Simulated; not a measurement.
# Unfolded bands of Ag₃Sb

Ag₃Sb, orthorhombic, space group Pmmn (No. 59), with a = 4.850 Å, b = 5.990 Å and c = 5.240 Å. The primitive cell is four times as large as that of a simpler lattice with two atoms a cell, if the elements that take turns on its sites are counted as one. The map shows how much of each wave vector k of the small cell the states hold. For this picture levels are drawn 120 meV wide (full width at half height); dark means much weight. Computed with LDA (a plane-wave cutoff of 420 eV and 8 × 6 × 6 k-points). Zero is the Fermi level. Labels are those of the small cell's zone, taken as ideal.

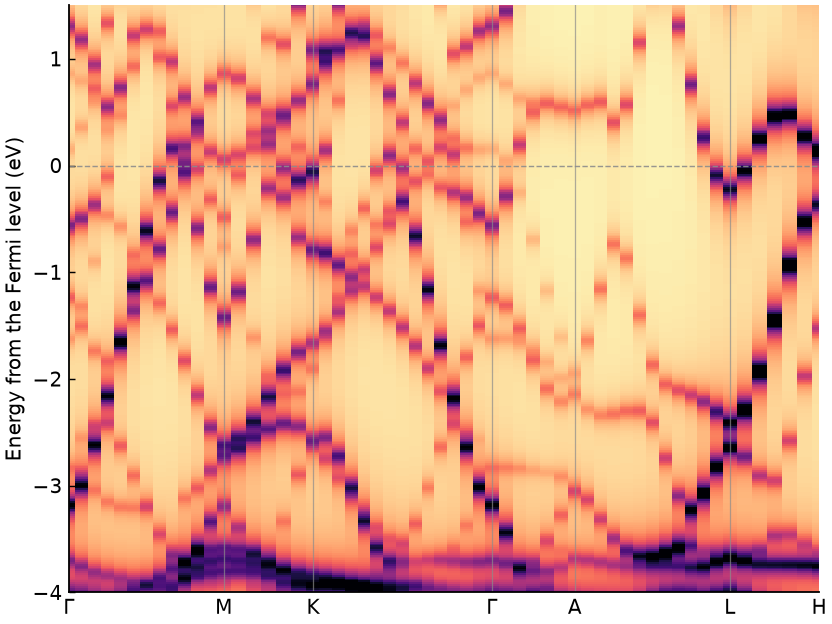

Levels that hold at least 0.8 of a state, those at one energy counted together, carry 23 % of the filled weight down to −4.0 eV, fragments under one half 60 %. So most of the filled weight in this range is shared among several levels. Deeper bands aren't counted, and may be mixed less or more.

At this cell the functional itself gives a pressure of −5 GPa. Spin–orbit coupling is left out; with Sb it would split and shift some states.

Measured cost: 67 s on 4 threads of Arm Neoverse V1, shared host (SCF, states at listed k-points, bands and DOS, LDA, Ag3Sb, 8 atoms, k-mesh 8×6×6, cutoff 420 eV, dense mesh 10×8×10).
